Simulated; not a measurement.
# CrOCl: constrained or rigid moments?

CrOCl, orthorhombic, space group Pmmn (No. 59), with a = 3.190 Å, b = 3.867 Å and c = 7.952 Å. Both sets of couplings belong to the same ferromagnetic state, calculated with the PBEsol+U functional (a plane-wave cutoff of 420 eV and 10 × 8 × 4 k-points), with U = 2.1 eV on Cr d. One comes from small turns of the moments, whose directions were held while everything else could respond; the other from the magnetic force theorem: the moments turn rigidly by small angles and nothing else responds. Energies follow E = −Σ J(ij) e(i)·e(j) with each pair counted twice, so J > 0 favours parallel moments.

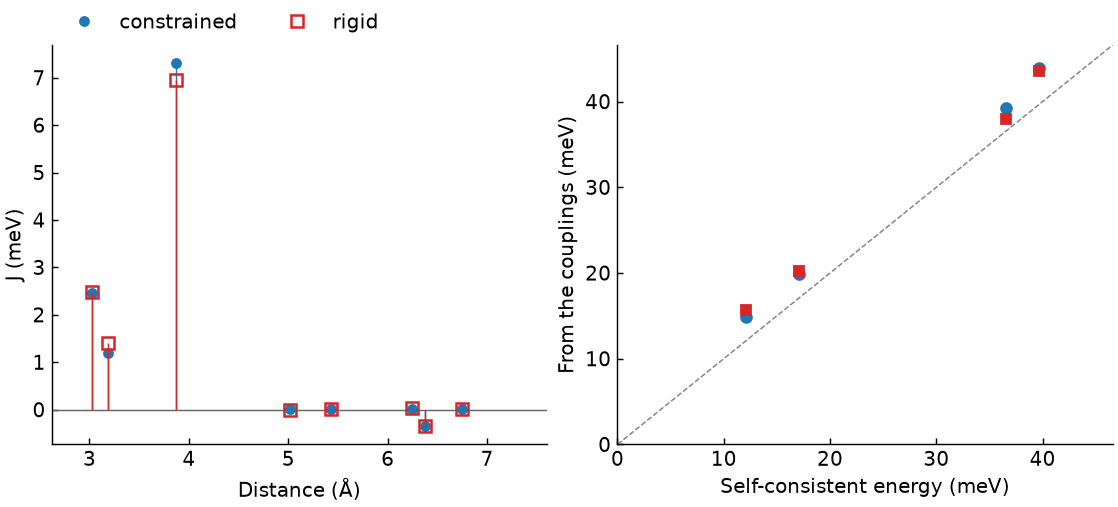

At 3.87 Å, where coupling is strongest, J is 7.30 meV with constrained and 6.96 meV with rigid moments. The second plot sets the energies of four other collinear orders, as the couplings predict them, against self-consistent runs (all per magnetic atom and from this state). The constrained set is off by 4.30 meV at most, the rigid one by 3.89 meV, and neither is better throughout. Rigid moments are the cheaper approximation; they can miss the size of a coupling and at times its sign. Real samples order antiferromagnetically below about 13.7 K (PMC9009105), which this calculation doesn't give. The cell is a computed one from the Materials Project, not a measured one.

Run times and hardware (PBEsol+U, spin-polarised, CrClO, cutoff 420 eV), all on 4 threads of Intel Xeon Platinum 8488C (Sapphire Rapids), shared host:

| run | atoms | k-mesh | runs | wall time |
| --- | --- | --- | --- | --- |
| SCF | 6 | 10×8×4 | 1 | 15 s |
| SCF | 12 | 6×8×4 | 1 | 45 s |
| SCF | 12 | 10×4×4 | 1 | 13 s |
| SCF | 12 | 5×8×4 | 1 | 33 s |
| SCF, exchange couplings and bands, from a saved state | 6 | 10×8×4 | 2 | 46 s to 16 min each |

Each time is that of one step. Some steps read the files of earlier runs, which need not all be listed here.
